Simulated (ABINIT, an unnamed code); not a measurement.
# YbP (Fm-3m): from the cell to the phonon bands, part 2 of 3

Aim: the phonon dispersion of YbP (Fm-3m), checked by a second program.

ABINIT 10.8.3; DFT PBE, scalar-relativistic, plane waves, PseudoDojo norm-conserving, 4f in core pseudopotentials.

So far. Step 4 (Self-consistent run for the response): The cell stands at -3.6 GPa: the relaxation ran with a smoothed and higher cutoff, and the difference is a stress of the finite basis. A stress of this size shows a cutoff too low for these files. Step 5 (Zone-centre response): The acoustic modes at Γ come out as far as 1.1 cm⁻¹ from zero, where they should vanish, a small numerical error. The relaxed cell has a = 5.551 Å (conventional setting).

## (6) Phonons on a q mesh

Linear response treats each wavevector of the 2×2×2 mesh in the unit cell; the first-order potentials are kept for the electron-phonon matrix elements.

Input file dfpt_q.abi:

```
ndtset 2

# wavevectors
qpt1 0.5 0.0 0.0
qpt2 0.5 0.5 0.0

# displacements
getwfk_filepath "gso_WFK"
getwfq_filepath "gso_WFK"
kptopt 3
nqpt 1
rfphon 1
rfatpol 1 2
rfdir 1 1 1
tolvrs 1.0d-10
prtwf 0
prtpot 1

# basis, mesh and filling
ecut 19.0
ngkpt 8 8 8
nshiftk 1
shiftk 0.0 0.0 0.0
istwfk *1
occopt 7
tsmear 0.01
nband 14
nstep 100
diemac 1000000.0
prtebands 0
prtgsr 0

# cell and atoms
acell 7.417777994 7.417777994 7.417777994
rprim 
    0.0 0.7071067812 0.7071067812
    0.7071067812 0.0 0.7071067812
    0.7071067812 0.7071067812 0.0
ntypat 2
znucl 70 15
natom 2
typat 1 2
xred 
    0.5 0.5 0.5
    0.0 0.0 0.0
pp_dirpath "./pseudo"
pseudos "Yb.upf, P.upf"
```

Started as:

```bash
OMP_NUM_THREADS=1 mpirun -n 4 abinit dfpt_q.abi > dfpt_q.log
```

Numbers of over 12 decimals in the logs are rounded to 6 here.

dfpt_q.abo, the main output file:

```text
[banners, grids, parts of the stress and lines that vanish by symmetry left out]
- input  file    -> dfpt_q.abi
- output file    -> dfpt_q.abo
- root for input  files -> dfpt_qi
[...]
DATASET    1 : space group Fm -3 m (#225); Bravais cF (face-center cubic)
[...]
nfft =       27000          nkpt =         512
[...]
DATASET    2 : space group Fm -3 m (#225); Bravais cF (face-center cubic)
[...]
nfft =       27000          nkpt =         512
[...]
== DATASET  1 ==================================================================
[...]
cutoff_energies: {ecut:  19.0, pawecutdg:  -1.0, }
[...]
Perturbation : displacement of atom   1   along direction   1
[...]
-ETOT  1   7.513609     -1.539E+03 3.491E+00 3.064E+02
 ETOT  2   6.928740     -5.849E-01 3.060E-02 2.330E+01
 ETOT  3   6.917252     -1.149E-02 8.482E-04 1.544E+00
 ETOT  4   6.916539     -7.126E-04 3.580E-05 2.242E-01
 ETOT  5   6.916496     -4.289E-05 9.169E-07 8.139E-03
[...]
At SCF step   10       vres2   =  2.59E-11 < tolvrs=  1.00E-10 =>converged.
[...]
Perturbation : displacement of atom   1   along direction   2
[...]
-ETOT  1   3.880650     -1.376E+03 4.587E+00 3.281E+02
[...]
At SCF step    9       vres2   =  2.94E-11 < tolvrs=  1.00E-10 =>converged.
[...]
Perturbation : displacement of atom   2   along direction   1
[...]
-ETOT  1   14.222073823599     -2.196E+02 1.264E+00 4.056E+04
[...]
At SCF step   10       vres2   =  8.84E-12 < tolvrs=  1.00E-10 =>converged.
[...]
Perturbation : displacement of atom   2   along direction   2
[...]
-ETOT  1   5.439058     -1.940E+02 9.726E-01 1.878E+03
[...]
At SCF step   10       vres2   =  4.11E-13 < tolvrs=  1.00E-10 =>converged.
[...]
Phonon wavevector (reduced coordinates) :  0.50000  0.00000  0.00000
 Phonon energies in Hartree :
[...]
Phonon frequencies in cm-1    :
-  9.619601E+01  9.619601E+01  1.554556E+02  2.568515E+02  2.568515E+02
-  3.172546E+02
[...]
== DATASET  2 ==================================================================
[...]
cutoff_energies: {ecut:  19.0, pawecutdg:  -1.0, }
[...]
- 15.00000   5.00000  171031                  znucl, zion, pspdat
[...]
Perturbation : displacement of atom   1   along direction   1
[...]
-ETOT  1   6.772362     -1.482E+03 3.630E+00 7.383E+03
[...]
At SCF step   10       vres2   =  3.42E-11 < tolvrs=  1.00E-10 =>converged.
[...]
Perturbation : displacement of atom   2   along direction   1
[...]
-ETOT  1   7.391934     -2.144E+02 1.205E+00 9.782E+03
[...]
ETOT  9   4.453161     -2.862E-11 8.169E-12 3.531E-09
 ETOT 10   4.453161     -2.728E-12 4.531E-13 2.761E-11
 At SCF step   10       vres2   =  2.76E-11 < tolvrs=  1.00E-10 =>converged.
[...]
Phonon wavevector (reduced coordinates) :  0.50000  0.50000  0.00000
 Phonon energies in Hartree :
[...]
Phonon frequencies in cm-1    :
-  8.336115E+01  8.336115E+01  1.040732E+02  2.468872E+02  2.468872E+02
-  2.880233E+02
[...]
strten1     0.0000000000E+00  0.0000000000E+00  0.0000000000E+00
           strten2     0.0000000000E+00  0.0000000000E+00  0.0000000000E+00
================================================================================
```

This step gave:

```
lowest mode on the q mesh (acoustic ones at the zone centre apart) : 83.36 cm⁻¹
```

Frequencies (cm⁻¹) before the sum rule at the irreducible wavevectors but Γ, which is solved apart; negative means imaginary. Frequencies by wavevector:

| q (fractions) | star | mode 1 | mode 2 | mode 3 | mode 4 | mode 5 | mode 6 |
| --- | --- | --- | --- | --- | --- | --- | --- |
| 0.5 0 0 | 4 | 96.2 | 96.2 | 155.5 | 256.9 | 256.9 | 317.2 |
| 0.5 0.5 0 | 3 | 83.36 | 83.36 | 104.1 | 246.9 | 246.9 | 288 |

## (7) Interpolated phonon bands

anaddb transforms the dynamical matrices to force constants and back along the path; points of the mesh come back as solved, but for the sum rule and, in polar crystals, the LO-TO term at Γ; the rest is interpolation.

Input file anaddb.abi:

```
ddb_filepath "all_DDB"
output_file "anaddb.abo"
outdata_prefix "anaddb"
ifcflag 1
ngqpt 2 2 2
nqshft 1
q1shft 0.0 0.0 0.0
asr 1
chneut 0
dipdip 0
dipquad 0
quadquad 0
enunit 0
eivec 0
nph1l 62
qph1l 
    0.0 0.0 0.0 1.0
    0.05 0.0 0.05 1.0
    0.1 0.0 0.1 1.0
    0.15 0.0 0.15 1.0
    0.2 0.0 0.2 1.0
    0.25 0.0 0.25 1.0
    0.3 0.0 0.3 1.0
    0.35 0.0 0.35 1.0
    0.4 0.0 0.4 1.0
    0.45 0.0 0.45 1.0
    0.5 0.0 0.5 1.0
    0.5125 0.025 0.5125 1.0
    0.525 0.05 0.525 1.0
    0.5375 0.075 0.5375 1.0
    0.55 0.1 0.55 1.0
    0.5625 0.125 0.5625 1.0
    0.575 0.15 0.575 1.0
    0.5875 0.175 0.5875 1.0
    0.6 0.2 0.6 1.0
    0.6125 0.225 0.6125 1.0
    0.625 0.25 0.625 1.0
    0.375 0.375 0.75 1.0
    0.3375 0.3375 0.675 1.0
    0.3 0.3 0.6 1.0
    0.2625 0.2625 0.525 1.0
    0.225 0.225 0.45 1.0
    0.1875 0.1875 0.375 1.0
    0.15 0.15 0.3 1.0
    0.1125 0.1125 0.225 1.0
    0.075 0.075 0.15 1.0
    0.0375 0.0375 0.075 1.0
    0.0 0.0 0.0 1.0
    0.05 0.05 0.05 1.0
    0.1 0.1 0.1 1.0
    0.15 0.15 0.15 1.0
    0.2 0.2 0.2 1.0
    0.25 0.25 0.25 1.0
    0.3 0.3 0.3 1.0
    0.35 0.35 0.35 1.0
    0.4 0.4 0.4 1.0
    0.45 0.45 0.45 1.0
    0.5 0.5 0.5 1.0
    0.5 0.475 0.525 1.0
    0.5 0.45 0.55 1.0
    0.5 0.425 0.575 1.0
    0.5 0.4 0.6 1.0
    0.5 0.375 0.625 1.0
    0.5 0.35 0.65 1.0
    0.5 0.325 0.675 1.0
    0.5 0.3 0.7 1.0
    0.5 0.275 0.725 1.0
    0.5 0.25 0.75 1.0
    0.5 0.225 0.725 1.0
    0.5 0.2 0.7 1.0
    0.5 0.175 0.675 1.0
    0.5 0.15 0.65 1.0
    0.5 0.125 0.625 1.0
    0.5 0.1 0.6 1.0
    0.5 0.075 0.575 1.0
    0.5 0.05 0.55 1.0
    0.5 0.025 0.525 1.0
    0.5 0.0 0.5 1.0
```

Input file mrgddb.in:

```
all_DDB
merged
3
dfpt_gammao_DDB
dfpt_qo_DS1_DDB
dfpt_qo_DS2_DDB
```

Started as:

```bash
mrgddb < mrgddb.in > mrgddb.log
OMP_NUM_THREADS=1 anaddb anaddb.abi > anaddb.log
```

anaddb.abo, the main output file:

```text
[banners, grids, parts of the stress and lines that vanish by symmetry left out]
-outvars_anaddb: echo values of input variables ----------------------

 Flags :
[...]
Phonon wavevector (reduced coordinates) :  0.00000  0.00000  0.00000
 Phonon energies in Hartree :
[...]
Phonon frequencies in cm-1    :
-  0.000000E+00  0.000000E+00  0.000000E+00  2.360251E+02  2.360251E+02
-  2.360251E+02
[...]
Phonon wavevector (reduced coordinates) :  0.05000  0.00000  0.05000
 Phonon energies in Hartree :
[...]
Phonon frequencies in cm-1    :
-  1.941957E+01  1.941957E+01  3.116056E+01  2.372339E+02  2.372339E+02
-  2.373174E+02
[...]
Phonon wavevector (reduced coordinates) :  0.10000  0.00000  0.10000
 Phonon energies in Hartree :
[...]
Phonon frequencies in cm-1    :
-  3.739816E+01  3.739816E+01  5.956964E+01  2.404751E+02  2.404751E+02
-  2.411437E+02
[...]
Phonon wavevector (reduced coordinates) :  0.15000  0.00000  0.15000
 Phonon energies in Hartree :
[...]
Phonon frequencies in cm-1    :
-  5.279061E+01  5.279061E+01  8.285848E+01  2.447352E+02  2.447352E+02
-  2.472893E+02
[...]
Phonon wavevector (reduced coordinates) :  0.20000  0.00000  0.20000
 Phonon energies in Hartree :
[...]
Phonon frequencies in cm-1    :
-  6.492123E+01  6.492123E+01  9.949881E+01  2.487406E+02  2.487406E+02
-  2.552061E+02
  Phonon wavevector (reduced coordinates) :  0.25000  0.00000  0.25000
 Phonon energies in Hartree :
[...]
Phonon frequencies in cm-1    :
-  7.360983E+01  7.360983E+01  1.091673E+02  2.514059E+02  2.514059E+02
-  2.639109E+02
  Phonon wavevector (reduced coordinates) :  0.30000  0.00000  0.30000
 Phonon energies in Hartree :
[...]
Phonon frequencies in cm-1    :
-  7.911008E+01  7.911008E+01  1.127169E+02  2.521918E+02  2.521918E+02
-  2.722073E+02
  Phonon wavevector (reduced coordinates) :  0.35000  0.00000  0.35000
 Phonon energies in Hartree :
[...]
Phonon frequencies in cm-1    :
-  8.201744E+01  8.201744E+01  1.118194E+02  2.512587E+02  2.512587E+02
-  2.791150E+02
  Phonon wavevector (reduced coordinates) :  0.40000  0.00000  0.40000
 Phonon energies in Hartree :
[...]
Phonon frequencies in cm-1    :
-  8.314983E+01  8.314983E+01  1.086156E+02  2.493781E+02  2.493781E+02
-  2.841133E+02
  Phonon wavevector (reduced coordinates) :  0.45000  0.00000  0.45000
 Phonon energies in Hartree :
[...]
Phonon frequencies in cm-1    :
-  8.337224E+01  8.337224E+01  1.053981E+02  2.476217E+02  2.476217E+02
-  2.870740E+02
  Phonon wavevector (reduced coordinates) :  0.50000  0.00000  0.50000
 Phonon energies in Hartree :
[...]
Phonon frequencies in cm-1    :
-  8.336040E+01  8.336040E+01  1.040707E+02  2.469145E+02  2.469145E+02
-  2.880475E+02
  Phonon wavevector (reduced coordinates) :  0.51250  0.02500  0.51250
 Phonon energies in Hartree :
[...]
Phonon frequencies in cm-1    :
-  8.342443E+01  8.381981E+01  1.040972E+02  2.469373E+02  2.472153E+02
-  2.880450E+02
  Phonon wavevector (reduced coordinates) :  0.52500  0.05000  0.52500
 Phonon energies in Hartree :
[...]
Phonon frequencies in cm-1    :
-  8.361424E+01  8.516892E+01  1.041749E+02  2.470044E+02  2.481085E+02
-  2.880362E+02
  Phonon wavevector (reduced coordinates) :  0.53750  0.07500  0.53750
 Phonon energies in Hartree :
[...]
Phonon frequencies in cm-1    :
-  8.392314E+01  8.732569E+01  1.042983E+02  2.471125E+02  2.495668E+02
-  2.880169E+02
[...]
Phonon wavevector (reduced coordinates) :  0.50000  0.47500  0.52500
 Phonon energies in Hartree :
[...]
Phonon frequencies in cm-1    :
-  9.599060E+01  9.638065E+01  1.545789E+02  2.566132E+02  2.574680E+02
-  3.164710E+02
  Phonon wavevector (reduced coordinates) :  0.50000  0.45000  0.55000
 Phonon energies in Hartree :
[...]
Phonon frequencies in cm-1    :
-  9.543759E+01  9.691699E+01  1.520319E+02  2.558609E+02  2.591481E+02
-  3.141051E+02
  Phonon wavevector (reduced coordinates) :  0.50000  0.42500  0.57500
 Phonon energies in Hartree :
[...]
Phonon frequencies in cm-1    :
-  9.466745E+01  9.770591E+01  1.480081E+02  2.547563E+02  2.616908E+02
-  3.103380E+02
  Phonon wavevector (reduced coordinates) :  0.50000  0.40000  0.60000
 Phonon energies in Hartree :
[...]
Phonon frequencies in cm-1    :
-  9.389504E+01  9.861971E+01  1.427845E+02  2.535001E+02  2.647824E+02
-  3.054300E+02
  Phonon wavevector (reduced coordinates) :  0.50000  0.37500  0.62500
 Phonon energies in Hartree :
[...]
Phonon frequencies in cm-1    :
-  9.339377E+01  9.952864E+01  1.366787E+02  2.523259E+02  2.680839E+02
-  2.997369E+02
  Phonon wavevector (reduced coordinates) :  0.50000  0.35000  0.65000
 Phonon energies in Hartree :
[...]
Phonon frequencies in cm-1    :
-  9.346278E+01  1.003293E+02  1.300292E+02  2.514545E+02  2.712721E+02
-  2.937042E+02
[...]
Phonon wavevector (reduced coordinates) :  0.50000  0.02500  0.52500
 Phonon energies in Hartree :
[...]
Phonon frequencies in cm-1    :
-  8.373062E+01  8.403066E+01  1.041229E+02  2.470249E+02  2.474489E+02
-  2.880414E+02
  Phonon wavevector (reduced coordinates) :  0.50000  0.00000  0.50000
 Phonon energies in Hartree :
[...]
Phonon frequencies in cm-1    :
-  8.336040E+01  8.336040E+01  1.040707E+02  2.469145E+02  2.469145E+02
-  2.880475E+02
-
```

Read from the output:

```
lowest frequency on the path : 0 cm⁻¹
```

Anaddb. The phonon branches at the labelled points (cm⁻¹):

| point | branch 1 | branch 2 | branch 3 | branch 4 | branch 5 | branch 6 |
| --- | --- | --- | --- | --- | --- | --- |
| Γ | 0 | 0 | 0 | 236 | 236 | 236 |
| X | 83 | 83 | 104 | 247 | 247 | 288 |
| U | 88 | 105 | 114 | 248 | 270 | 287 |
| jump to K | 88 | 105 | 114 | 248 | 270 | 287 |
| Γ | 0 | 0 | 0 | 236 | 236 | 236 |
| L | 96 | 96 | 156 | 257 | 257 | 317 |
| W | 102 | 102 | 107 | 252 | 278 | 278 |
| X | 83 | 83 | 104 | 247 | 247 | 288 |

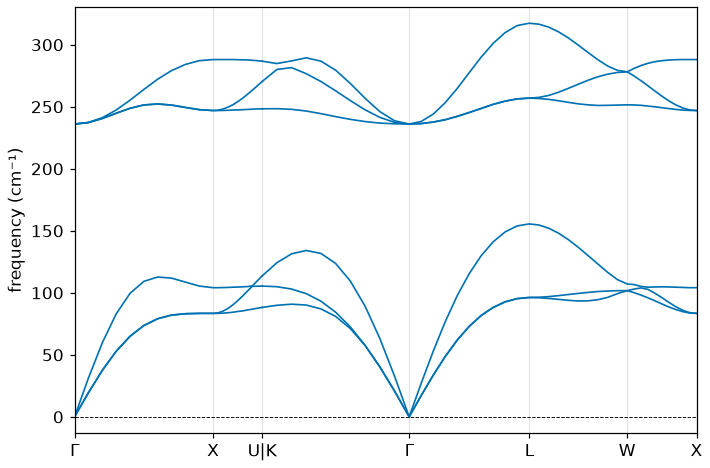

Phonon branches along the path.

All branches are real along the path.

## (8) Sums over the zone

Sums over the zone need many more wavevectors than were solved, so the interpolation is sampled on a dense mesh.

Input file anaddb.abi:

```
ddb_filepath "all_DDB"
output_file "anaddb.abo"
outdata_prefix "anaddb"
ifcflag 1
ngqpt 2 2 2
nqshft 1
q1shft 0.0 0.0 0.0
asr 1
chneut 0
dipdip 0
dipquad 0
quadquad 0
prtdos 2
ng2qpt 14 14 14
dosdeltae 4.5563e-06
ntemper 11
temperinc 100.0
tempermin 0.0
```

Started as:

```bash
OMP_NUM_THREADS=1 anaddb anaddb.abi > anaddb.log
```

anaddb.abo, the main output file:

```text
-outvars_anaddb: echo values of input variables ----------------------

 Flags :
     ifcflag         1
 Miscellaneous information :
         asr         1
      chneut         0
 Interatomic Force Constants Inputs :
      dipdip         0
     dipquad         0
    quadquad         0
      ifcana         0
      ifcout         0
 Description of grid 1 :
        brav         1
       ngqpt         2         2         2
      nqshft         1
      q1shft
                     0.00000000E+00  0.00000000E+00  0.00000000E+00
 Phonon DOS information :
   dosdeltae  4.55630000E-06
    dossmear  4.55633525E-06
 Description of grid 2 (Fourier interp. or BZ sampling):
      ng2qpt        14        14        14
      ngrids         4
      q2shft         0.00000000E+00  0.00000000E+00  0.00000000E+00

================================================================================

 read the DDB information and perform some checks

  ==== Info on the Cryst% object ====
 Real(R)+Recip(G) space primitive vectors, cartesian coordinates (Bohr,Bohr^-1):
 R(1)=  0.0000000  5.2451611  5.2451611  G(1)= -0.0953260  0.0953260  0.0953260
 R(2)=  5.2451611  0.0000000  5.2451611  G(2)=  0.0953260 -0.0953260  0.0953260
 R(3)=  5.2451611  5.2451611  0.0000000  G(3)=  0.0953260  0.0953260 -0.0953260
 Unit cell volume ucvol=  2.8860676E+02 bohr^3
 Angles (23,13,12)=  6.00000000E+01  6.00000000E+01  6.00000000E+01 degrees
 Time-reversal symmetry is present
 Reduced atomic positions [iatom, xred, symbol]:
    1)    0.5000000  0.5000000  0.5000000  Yb
    2)    0.0000000  0.0000000  0.0000000   P

 DDB file with 3 blocks has been read.

================================================================================

 Calculation of the interatomic forces

       Homogeneous q point set in the B.Z.
 Grid q points  :        8
  1)   0.00000000E+00  0.00000000E+00  0.00000000E+00
  2)   5.00000000E-01  0.00000000E+00  0.00000000E+00
  3)   0.00000000E+00  5.00000000E-01  0.00000000E+00
  4)   5.00000000E-01  5.00000000E-01  0.00000000E+00
  5)   0.00000000E+00  0.00000000E+00  5.00000000E-01
  6)   5.00000000E-01  0.00000000E+00  5.00000000E-01
  7)   0.00000000E+00  5.00000000E-01  5.00000000E-01
  8)   5.00000000E-01  5.00000000E-01  5.00000000E-01

 The interatomic forces have been obtained

================================================================================

 Calculation of phonon density of states

 Average speed of sound partial sums:     0.1632565644E-02 (at units)
-                                   =           3.5715 [km/s]

 Debye frequency from partial sums:     0.9629095176E-03 (Ha)
-                                 =     0.6335640270E+01 (THz)
-Debye temperature from partial sums:     0.3040627768E+03 (K)

 Average speed of sound:     0.1933778447E-02 (at units)
-                      =           4.2305 [km/s]

 Debye frequency from DOS:     0.1140568943E-02 (Ha)
-                        =     0.7504583137E+01 (THz)
-Debye temperature from DOS:     0.3601631864E+03 (K)

-
```

Numbers from this step:

| Item | Value |
| --- | --- |
| share of modes beyond 3i cm⁻¹ on the dense interpolated mesh | 0 |
| zero-point energy per atom | 33.98 meV |
| heat capacity at 300 K | 23.14 J/(mol atoms K) |
| vibrational entropy at 300 K | 32.38 J/(mol atoms K) |

The phonon density of states has structure finer than the step of the table below, so its rows give means over 25 cm⁻¹, whole bins alone (the curve runs from -30 to 346 cm⁻¹). Peaks (cm⁻¹: height): 92.0: 0.143, 250.0: 0.191, 288.0: 0.0831.

Tetrahedra. The phonon density of states by wavenumber; means over each step:

| wavenumber (cm⁻¹) | phonon density of states (1/cm⁻¹/cell) |
| --- | --- |
| 0 | 8.0e-6 |
| 25 | 5.1e-4 |
| 50 | 0.00339 |
| 75 | 0.0222 |
| 100 | 0.0619 |
| 125 | 0.0256 |
| 150 | 0.00643 |
| 175 | 0 |
| 200 | 0 |
| 225 | 2.1e-4 |
| 250 | 0.0621 |
| 275 | 0.0351 |
| 300 | 0.0216 |
| 325 | 5.3e-4 |

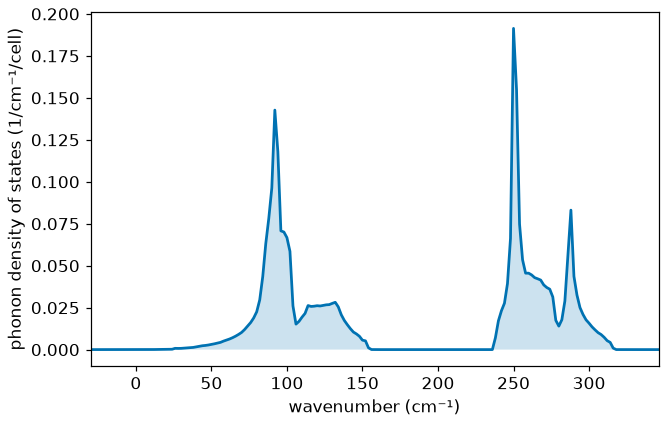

Phonon density of states, plotted against wavenumber.

Harmonic thermodynamic functions per atom, summed over the density of states scaled to three modes an atom; melting is ignored. Thermodynamic functions:

| T (K) | F_vib (meV/atom) | S (J/mol-atom/K) | C_V (J/mol-atom/K) |
| --- | --- | --- | --- |
| 0 | 33.98 | 0 | 0 |
| 50 | 33.51 | 3.278 | 6.993 |
| 100 | 29.91 | 10.69 | 14.68 |
| 200 | 11.9 | 23.35 | 21.2 |
| 300 | -17.24 | 32.38 | 23.14 |
| 400 | -54.46 | 39.16 | 23.89 |
| 500 | -97.93 | 44.53 | 24.26 |
| 600 | -146.4 | 48.98 | 24.47 |
| 700 | -199.2 | 52.76 | 24.59 |
| 800 | -255.6 | 56.05 | 24.67 |
| 900 | -315.3 | 58.96 | 24.73 |
| 1000 | -377.8 | 61.57 | 24.77 |

At 300 K the heat capacity has reached 93 % of the Dulong-Petit value.

[end of part 2 of 3]

[Host names and launcher messages were left out of these logs when they were recorded.]

[Logs are printed without paths, hosts, clocks, repeated set-up lines and the standing remarks that a program may print on its own settings, such as how far it seeks lower states.]

[Hosts, paths, dates, database ids (printed as entryN), source tags and the programs' standing remarks are cut or masked in the printed files.]
